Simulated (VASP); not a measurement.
**Te2Pt (Moncheite) with LDA: from relaxation to properties**

Aim: relax Te2Pt (Moncheite) with LDA, compute its properties on that cell and hold them against experiment. The steps: relaxing cell and atoms (LDA), second relaxation, density, ELF and potential (LDA), bands along the symmetry lines (LDA), total and projected DOS (LDA), zone-centre phonons (LDA), core-level energies (LDA) and bands along the symmetry lines (LDA + SOC). The start is a cell from a database of measured crystal structures.

Method: LDA; plane waves and PAW (Te, Pt), in the first sound run; inputs show where later runs differ, in VASP 6.6.1.

**What experiment says.**

For PtTe2, trigonal 1T (small single crystal), “Transport properties of semimetallic transition metal dichalcogenides” (2018, arxiv:1807.08227) gives, by single-crystal X-ray diffraction: lattice constant a 4.0257 Å [measurement temperature not stated]; lattice constant c 5.2235 Å [measurement temperature not stated].

“Lorentz-violating type-II Dirac fermions in transition metal dichalcogenide PtTe2” (2016, arxiv:1607.03643) reports for PtTe2, 1T, CdI2-type trigonal, by Raman spectroscopy (self-flux grown single crystal; value given as approximate, 300 K): Raman mode (Eg) about 110 cm⁻¹; Raman mode (A1g) 157 cm⁻¹.

Most raw output is cut from this account.

The database entry behind the starting cell differs from later determinations by our own check (about 0.4 % short, ideal inner coordinate), so it need not match the best structure at ambient conditions.

## Step 1: The structure

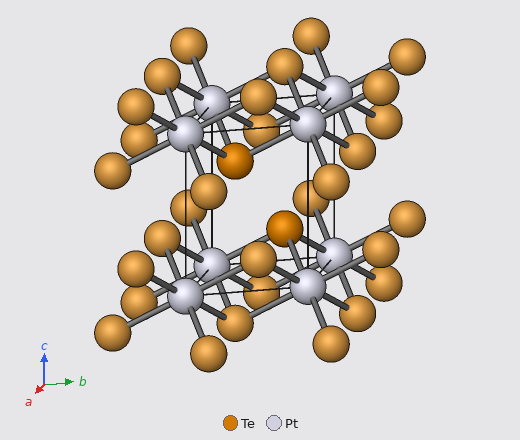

The cell as given, slightly off an axis (tellurium orange, platinum light grey). Some periodic images of atoms are drawn too.

Coordinates:

```cif
data_structure
_symmetry_space_group_name_H-M 'P-3m1'
_symmetry_Int_Tables_number 164
_cell_length_a 4.0100
_cell_length_b 4.0100
_cell_length_c 5.2010
_cell_angle_alpha 90.000
_cell_angle_beta 90.000
_cell_angle_gamma 120.000
_cell_volume 72.43
loop_
_atom_site_label
_atom_site_type_symbol
_atom_site_symmetry_multiplicity
_atom_site_Wyckoff_symbol
_atom_site_fract_x
_atom_site_fract_y
_atom_site_fract_z
_atom_site_occupancy
Te1 Te 2 d 0.33333 0.66667 0.25000 1
Pt1 Pt 1 a 0.00000 0.00000 0.00000 1
```

## Step 2: Relaxing cell and atoms (LDA)

The start need not lie at this functional's minimum. ISIF = 3 frees volume, shape and positions, and EDIFFG sets the threshold on forces and stress at which the search stops. LDA, the lowest rung, knows the local density alone.

File INCAR:

```
SYSTEM = Te2Pt
PREC = Accurate
ENCUT = 400
EDIFF = 1E-06
NELM = 100
ISMEAR = 0
SIGMA = 0.05
LREAL = .FALSE.
ALGO = Normal
GGA = CA
NBANDS = 17
LASPH = .TRUE.
LORBIT = 11
LWAVE = .FALSE.
LCHARG = .FALSE.
KPAR = 2
IBRION = 2
NSW = 60
ISIF = 3
EDIFFG = -0.01
```

File POSCAR:

```
Te2Pt
1.0
    4.0100000000      0.0000000000      0.0000000000
   -2.0050000000      3.4727618692      0.0000000000
    0.0000000000      0.0000000000      5.2010000000
Te Pt
2 1
Direct
    0.3333333333      0.6666666667      0.2500000000
    0.6666666667      0.3333333333      0.7500000000
    0.0000000000      0.0000000000      0.0000000000
```

File KPOINTS:

```
Automatic mesh
0
Gamma
6 6 4
0 0 0
```

Potentials, in the order of the species: Te and Pt (LDA family, release 64).

Run with:

```sh
mpirun -np 2 vasp_std
```

Elapsed: 1.9 min, on 2 MPI ranks of AMD EPYC 7R43, shared host; peak memory 0.26 GiB; 3.8 min of CPU time.

The k-mesh is coarse for a metal. The run keeps the 12 symmetry operations of its start, so it cannot find a distortion of lower symmetry.

Relaxation path:

```
step  energy less that of the first step (eV)  largest force (eV/Å)  pressure (GPa)  volume (Å³)
   1                                   0.0000                0.6956            2.13        72.43
   2                                   0.0143                0.2037           -4.44        75.84
   3                                  -0.0189                0.2837           -0.93        73.85
   4                                  -0.0306                0.1728           -0.59        73.10
   5                                  -0.0365                0.0066            0.01        71.99
   6                                  -0.0366                0.0115           -0.03        72.10
   7                                  -0.0392                0.0074           -0.08        71.86
   8                                  -0.0402                0.0276           -0.09        71.62
   9                                  -0.0402                0.0299           -0.08        71.60
  10                                  -0.0401                0.0188            0.25        71.43
  11                                  -0.0402                0.0112            0.06        71.53
  12                                  -0.0402                0.0001            0.01        71.58
```

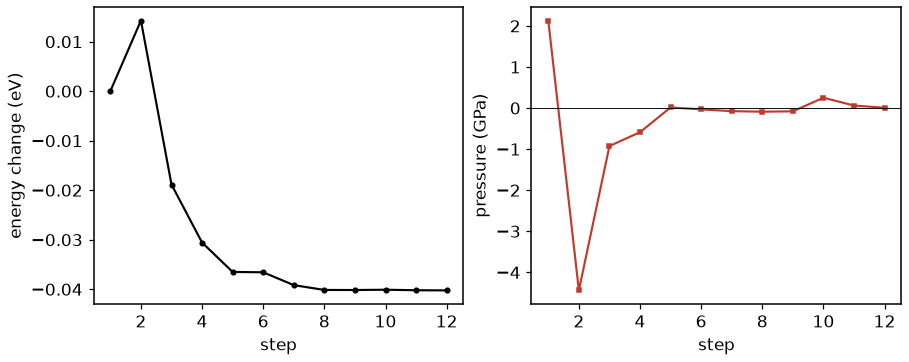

Energy and pressure along the relaxation.

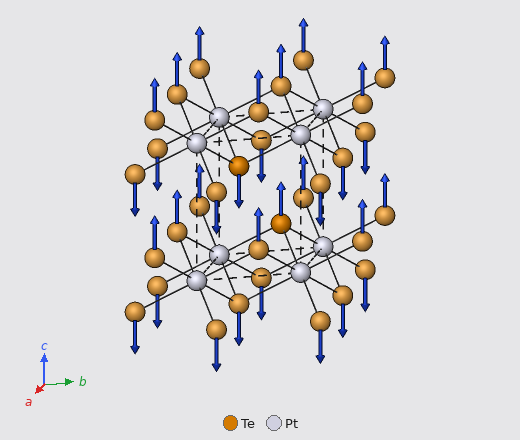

Displacements in the relaxation, exaggerated, measured against the changing cell; the longest in the cell stands for 0.06 Å. Some periodic images of atoms are drawn too.

```
conventional cell, symmetrised  before  after  change
                         a (Å)   4.010  4.017  +0.2 %
                         b (Å)   4.010  4.017  +0.2 %
                         c (Å)   5.201  5.122  -1.5 %
              volume (Å³/atom)   24.14  23.86  -1.2 %
```

The atoms that moved most (Å, as changes of fractional coordinates times the final cell):

```
atom     dx     dy      dz  length
 Te2  0.000  0.000  -0.063   0.063
 Te1  0.000  0.000   0.063   0.063
```

Final coordinates:

```xyz
3
Lattice="4.0173 0.0000 0.0000 -2.0086 3.4791 0.0000 0.0000 0.0000 5.1217" Properties=species:S:1:pos:R:3 pbc="T T T"
Te    0.0000    2.3194    1.3437
Te    2.0086    1.1597    3.7779
Pt    0.0000    0.0000    0.0000
```

Numbers from this step:

```
electrons                       : 22
bands                           : 17
irreducible k-points            : 24
symmetry operations             : 12
free energy (TOTEN)             : -16.38 eV
energy at zero smearing         : -16.38 eV
Fermi energy                    : 8.938 eV
pressure                        : 0.005592 GPa
metallic                        : yes
SCF cycles over all ionic steps : 88
```

It ends with forces under 0.001 eV/Å and a pressure of 0.01 GPa. The volume lies -1.2 % from that of the database's start, which holds the thermal and zero-point expansion of its experiment.

## Step 3: Second relaxation

A relaxation keeps the plane waves of the cell it began with, so it is repeated from the new cell, on a basis made for it.

INCAR is that of step 2.

File POSCAR:

```
Te2Pt
1.0
    4.0172852372      0.0000000000      0.0000000000
   -2.0086426186      3.4790710697      0.0000000000
    0.0000000000      0.0000000000      5.1216661010
Te Pt
2 1
Direct
    0.3333333333      0.6666666667      0.2623624959
    0.6666666667      0.3333333333      0.7376375041
    0.0000000000      0.0000000000      0.0000000000
```

KPOINTS is that of step 2.

Run with:

```sh
mpirun -np 2 vasp_std
```

It took 18 s on 2 MPI ranks; peak memory 0.23 GiB.

Little changed from the start: no atom moved by 0.005 Å and no cell edge by 0.1 %.

This step gave:

* pressure: 0.004192 GPa
* SCF cycles over all ionic steps: 14

It ends with forces under 0.001 eV/Å and a pressure of 0.00 GPa. The volume moved by under 0.01 %: the run met its threshold at the first step.

## Step 4: Density, ELF and potential (LDA)

The relaxed cell gets a fresh self-consistent run, on a basis set for its own volume, to fix the density and to check the remaining stress.

INCAR: that of step 3 with these lines changed.

```diff
@@ -14,7 +14,5 @@
 LWAVE = .FALSE.
-LCHARG = .FALSE.
-KPAR = 2
-IBRION = 2
-NSW = 60
-ISIF = 3
-EDIFFG = -0.01
+LCHARG = .TRUE.
+ISIF = 2
+LELF = .TRUE.
+LVHAR = .TRUE.
```

POSCAR is that of step 3.

KPOINTS is that of step 3.

Run with:

```sh
mpirun -np 2 vasp_std
```

Run time: 19 s. Hardware: 2 MPI ranks; peak memory 0.2 GiB.

This step gave:

- SCF cycles: 13
- bands: 18
- pressure: 0.03030 GPa

Valence electrons inside each PAW sphere by angular momentum. Sphere charges, by row:

```
atom  s (e)  p (e)  d (e)  tot (e)
 Te1  1.403  1.877   0.08    3.359
 Te2  1.403  1.877   0.08    3.359
 Pt3  0.683  0.652  8.117    9.452
```

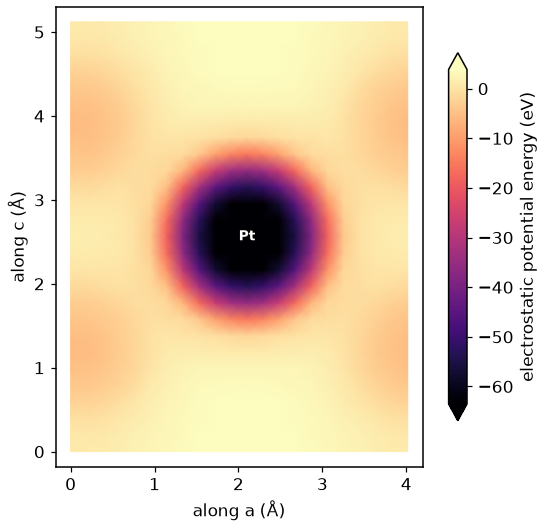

Electrostatic potential energy in the ac plane at fractional y = 0.000, with atoms of Pt within 0.2 Å of it. With pseudopotentials it is smooth inside the atoms' cores, unlike the true potential. The map starts off the cell's origin, so that atoms lie inside it.

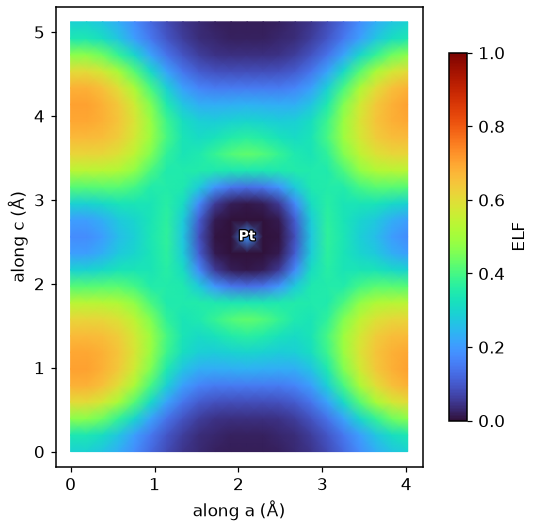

ELF in the ac plane at fractional y = 0.000, with atoms of Pt within 0.2 Å of it. It is the smooth field of the valence electrons, not physical close to the nuclei. The map starts off the cell's origin, so that atoms lie inside it.

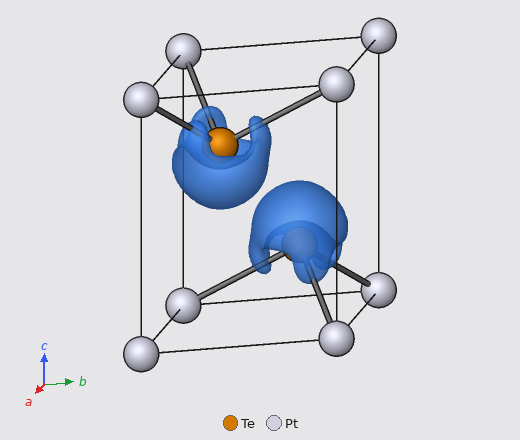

Surface of ELF = 0.82. Bonds to atoms that aren't drawn are left out.

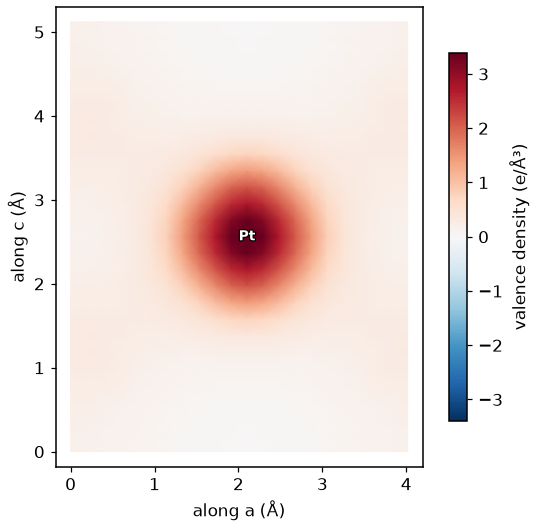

Valence density in the ac plane at fractional y = 0.000, with atoms of Pt within 0.2 Å of it. It is the smooth field of the valence electrons, not physical close to the nuclei. The map starts off the cell's origin, so that atoms lie inside it.

In this run the pressure is 0.03 GPa, small enough to go on.

## Step 5: Bands along the symmetry lines (LDA)

The mesh alone shows little of the dispersion and can miss band extrema, so KPOINTS_OPT adds a path through the symmetry points after the self-consistent cycle.

File INCAR:

```
SYSTEM = Te2Pt
PREC = Accurate
ENCUT = 400
EDIFF = 1E-06
NELM = 100
ISMEAR = 0
SIGMA = 0.05
LREAL = .FALSE.
ALGO = Normal
GGA = CA
NBANDS = 24
LASPH = .TRUE.
LORBIT = 11
LWAVE = .FALSE.
LCHARG = .FALSE.
KPAR = 2
```

POSCAR is that of step 4.

KPOINTS is that of step 4.

File KPOINTS_OPT:

```
Line mode
16
Line-mode
Reciprocal
  0.00000000   0.00000000   0.00000000 GAMMA
  0.50000000   0.00000000   0.00000000 M

  0.50000000   0.00000000   0.00000000 M
  0.33333333   0.33333333   0.00000000 K

  0.33333333   0.33333333   0.00000000 K
  0.00000000   0.00000000   0.00000000 GAMMA

  0.00000000   0.00000000   0.00000000 GAMMA
  0.00000000   0.00000000   0.50000000 A

  0.00000000   0.00000000   0.50000000 A
  0.50000000   0.00000000   0.50000000 L

  0.50000000   0.00000000   0.50000000 L
  0.33333333   0.33333333   0.50000000 H

  0.33333333   0.33333333   0.50000000 H
  0.00000000   0.00000000   0.50000000 A

  0.50000000   0.00000000   0.50000000 L
  0.50000000   0.00000000   0.00000000 M

  0.33333333   0.33333333   0.00000000 K
  0.33333333   0.33333333   0.50000000 H
```

Run with:

```sh
mpirun -np 2 vasp_std
```

Elapsed: 93 s, on 2 MPI ranks; peak memory 0.28 GiB; 3.1 min of CPU time.

Spin-orbit coupling is off here; with elements this heavy it splits and shifts levels by tenths of an eV or more.

Numbers from this step:

```yaml
scf_cycles: 12
bands: 24
pressure: 0.02413 GPa
```

Electronic bands along the path, in eV, zero at the Fermi level; # counts the bands kept:

```
    point     #6     #7     #8     #9    #10    #11   #12   #13
        Γ  -2.73  -0.51  -0.51   0.90   0.90   1.60  2.52  4.26
        M  -3.55  -3.50  -3.44  -2.93   0.08   2.65  3.89  5.34
        K  -3.74  -2.02  -1.87  -1.87  -0.22  -0.22  2.58  6.43
        Γ  -2.73  -0.51  -0.51   0.90   0.90   1.60  2.52  4.26
        A  -2.36  -1.36  -1.29  -1.29   2.27   2.27  4.12  4.96
        L  -3.50  -3.31  -2.39  -0.73   0.32   1.38  4.26  4.42
        H  -4.13  -3.58  -2.77  -2.77   2.60   2.60  5.88  6.75
        A  -2.36  -1.36  -1.29  -1.29   2.27   2.27  4.12  4.96
jump to L  -3.50  -3.31  -2.39  -0.73   0.32   1.38  4.26  4.42
        M  -3.55  -3.50  -3.44  -2.93   0.08   2.65  3.89  5.34
jump to K  -3.74  -2.02  -1.87  -1.87  -0.22  -0.22  2.58  6.43
        H  -4.13  -3.58  -2.77  -2.77   2.60   2.60  5.88  6.75
```

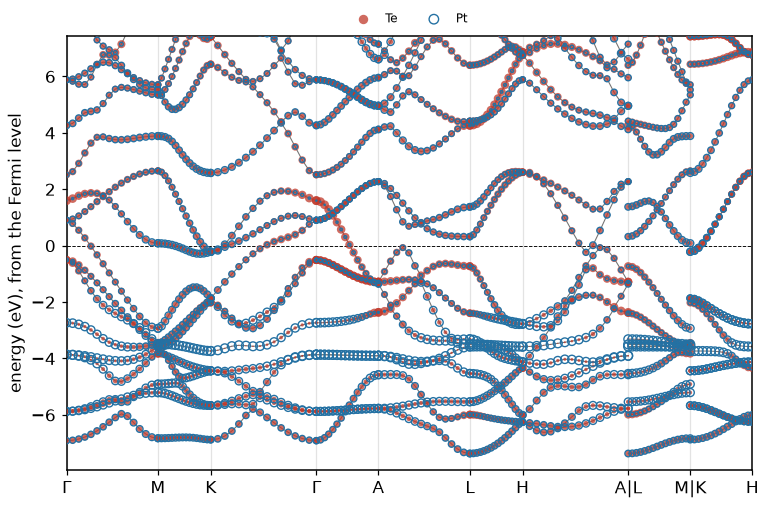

Electronic bands along the path; dots are coloured as in the legend, and their area grows with the weight.

There is no gap at this level.

## Step 6: Total and projected DOS (LDA)

Here the states are counted by energy and projected on the atoms. The mesh is finer than in the run before.

INCAR: that of step 5 with these lines changed.

```diff
@@ -5,3 +5,3 @@
 NELM = 100
-ISMEAR = 0
+ISMEAR = -5
 SIGMA = 0.05
@@ -16 +16,2 @@
 KPAR = 2
+NEDOS = 2001
```

POSCAR is that of step 5.

File KPOINTS:

```
Automatic mesh
0
Gamma
8 8 6
0 0 0
```

Run with:

```sh
mpirun -np 2 vasp_std
```

The job ended after 52 s (2 MPI ranks; peak memory 0.29 GiB).

With tetrahedra the forces and stress of a metal are not exact derivatives of the energy.

This step gave:

```yaml
scf_cycles: 15
irreducible_k_points: 50
free_energy_toten: -16.39 eV
fermi_energy: 8.982 eV
pressure: 0.01562 GPa
dos_at_the_fermi_level: 1.049 states/eV/cell
```

The density of states has structure finer than the step of the table below, so its rows give means over 2 eV, whole bins alone (the curve runs from -12.0 to 6.53 eV). Peaks (eV: height): total -11.8: 5.09, -5.4: 5.33, -4.1: 7.2, -3.5: 7.32; Pt d -5.7: 2.56, -5.4: 2.48, -4.1: 4.92, -3.5: 5.61; Te p -5.7: 1.03, -5.4: 1.10, -1.8: 0.873, 1.9: 0.962; Pt p -2.6: 0.190, -1.7: 0.188, 5.0: 0.178, 6.4: 0.276; Te s -11.8: 3.30.

States under -12.0 eV and over 6.5 eV are left out. Table of density of states by energy, zero at the Fermi level; means over each step; values in states/eV/cell:

```
energy (eV)   total    Pt d    Te p    Pt p     Te s    Pt s    Te d
        -10  0.0188  6.0e-4  1.4e-4  5.6e-4   0.0131  8.8e-5  1.3e-5
         -8  0.0780  0.0112  0.0199  5.7e-4  0.00132  0.0123  3.3e-4
         -6    2.86    1.08   0.644  0.0469   0.0472   0.150  0.0191
         -4    3.45    2.14   0.398  0.0624   0.0552  0.0913  0.0315
         -2    2.24   0.679   0.668   0.154   0.0419  0.0233  0.0221
          0    1.17   0.301   0.384  0.0387   0.0463  0.0130  0.0252
          2    1.19   0.269   0.480  0.0207   0.0259  0.0162  0.0253
          4    1.46  0.0858   0.216  0.0625   0.0392   0.200   0.161
```

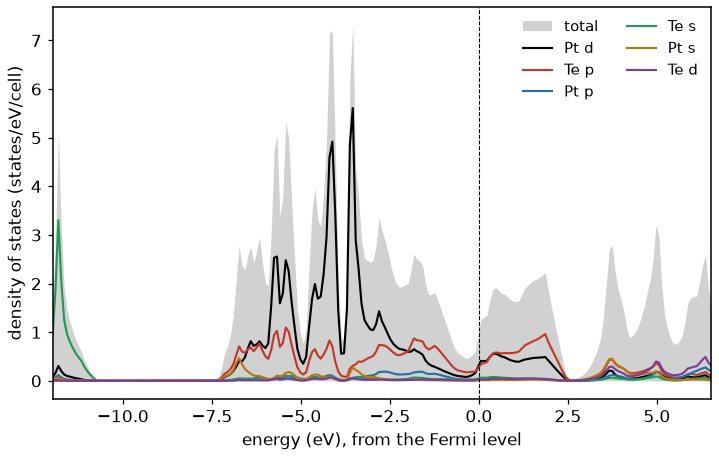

Density of states, plotted against energy.

The finer mesh and the other smearing move the Fermi level by +0.04 eV from the 6×6×4 run, a small shift, which tests the Fermi level alone. Of the states within 0.3 eV of the Fermi level, the largest shares in the PAW spheres are Te p 29 % and Pt d 29 %. The rest lies in smaller channels or between the spheres.

## Step 7: Zone-centre phonons (LDA)

Zone-centre modes test whether the atoms sit at a minimum within this cell. IBRION = 8 takes the force constants from linear response, which needs tightly converged orbitals.

File INCAR:

```
SYSTEM = Te2Pt
PREC = Accurate
ENCUT = 400
EDIFF = 1E-08
NELM = 100
ISMEAR = 1
SIGMA = 0.2
LREAL = .FALSE.
ALGO = Normal
GGA = CA
NBANDS = 17
LASPH = .TRUE.
LORBIT = 11
LWAVE = .FALSE.
LCHARG = .FALSE.
KPAR = 2
IBRION = 8
ISIF = 2
```

POSCAR is that of step 6.

File KPOINTS:

```
Automatic mesh
0
Gamma
11 11 8
0 0 0
```

Run with:

```sh
mpirun -np 2 vasp_std
```

Elapsed: 15 min, on 2 MPI ranks; peak memory 1.6 GiB; 30 min of CPU time.

Energies printed during the response cycles are not total energies of the cell.

Numbers from this step:

- bands: 17
- irreducible k-points: 110
- pressure of the cell: -0.02601 GPa
- largest force of the cell: 0.03610 eV/Å
- Fermi energy: 8.903 eV

Modes at Γ, with each element's share of the kinetic energy:

```
mode  frequency (cm⁻¹)  symmetry  Te %  Pt %
   1               0.0  acoustic    57    43
   2               0.0  acoustic    57    43
   3               0.0  acoustic    57    43
   4             108.3        Eg   100     0
   5             108.3        Eg   100     0
   6             155.0       A1g   100     0
   7             164.4       A2u    43    57
   8             173.8        Eu    43    57
   9             173.8        Eu    43    57
```

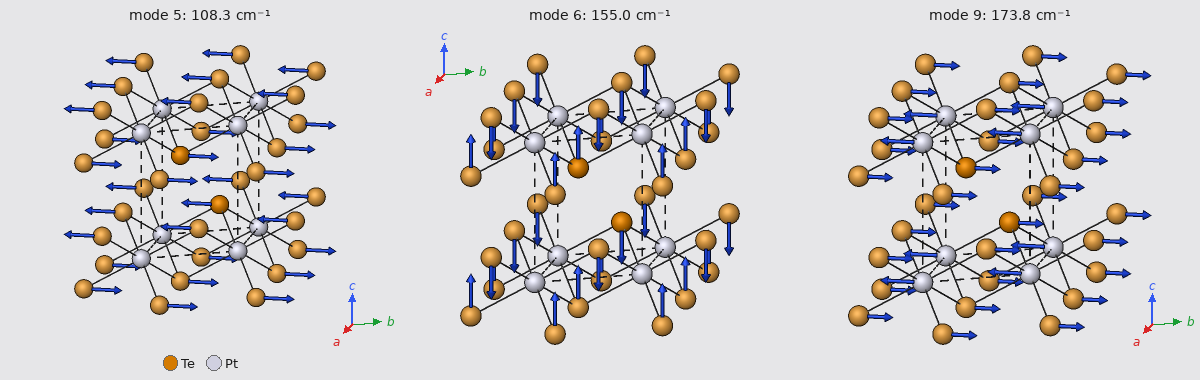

Displacement patterns of modes 5, 6 and 9 at Γ; arrows are exaggerated. Some periodic images of atoms are drawn too.

The three acoustic modes come out at zero, and all others are real. By the characters of their eigenvectors the optical modes sort into (cm⁻¹) Raman active: Eg 108, A1g 155; infrared active: A2u 164, Eu 174. With a centre of inversion no mode is active in both.

## Step 8: Core-level energies (LDA)

Core levels shift with the potential at each site, so they tell like atoms on unlike sites apart.

File INCAR:

```
SYSTEM = Te2Pt
PREC = Accurate
ENCUT = 400
EDIFF = 1E-06
NELM = 100
ISMEAR = 0
SIGMA = 0.05
LREAL = .FALSE.
ALGO = Normal
GGA = CA
NBANDS = 17
LASPH = .TRUE.
LORBIT = 11
LWAVE = .FALSE.
LCHARG = .FALSE.
KPAR = 2
ICORELEVEL = 1
```

POSCAR is that of step 7.

File KPOINTS:

```
Automatic mesh
0
Gamma
6 6 4
0 0 0
```

Run with:

```sh
mpirun -np 2 vasp_std
```

Wall time 22 s (2 MPI ranks); peak memory 0.25 GiB; 40 s of CPU time.

These are scalar-relativistic Kohn-Sham levels of the ground state, with no core hole, so they are not binding energies.

Numbers from this step:

```yaml
scf_cycles: 14
irreducible_k_points: 24
free_energy_toten: -16.38 eV
fermi_energy: 8.938 eV
pressure: 0.004192 GPa
```

Kohn-Sham core levels. Core levels, by row:

```
atom  shell  level below the Fermi level (eV)
 Te1     1s                             31432
 Te1     2s                              4823
 Te1     2p                              4336
 Te1     3s                             956.1
 Te1     3p                             797.2
 Te1     3d                             555.4
 Te1     4s                             159.1
 Te1     4p                             109.6
 Te1     4d                             37.43
 Te2     1s                             31432
 Te2     2s                              4823
 Te2     2p                              4336
 Te2     3s                             956.1
 Te2     3p                             797.2
 Te2     3d                             555.4
 Te2     4s                             159.1
 Te2     4p                             109.6
 Te2     4d                             37.43
 Pt3     1s                             77846
 Pt3     2s                             13687
 Pt3     2p                             11880
 Pt3     3s                              3215
 Pt3     3p                              2687
 Pt3     3d                              2114
 Pt3     4s                               688
 Pt3     4p                             514.7
 Pt3     4d                             303.7
 Pt3     4f                             68.29
 Pt3     5s                             98.92
 Pt3     5p                              53.3
```

Atoms of one element give levels within 0.1 eV of each other.

(Continued in part 2 of 2.)

[Lines on the potential files, build, host, timing and source positions are cut from VASP's logs without a mark.]

[Logs are printed without paths, hosts, clocks, repeated set-up lines and the standing remarks that a program may print on its own settings, such as how far it seeks lower states.]

[Hosts, paths, dates, database ids (printed as entryN), source tags and the programs' standing remarks are cut or masked in the printed files.]

[A measured line is paired with the nearest computed mode of its activity, which favours agreement.]

[In band tables of VASP the shares of atoms and orbitals are scaled to a sum of 1 inside the atoms' spheres.]
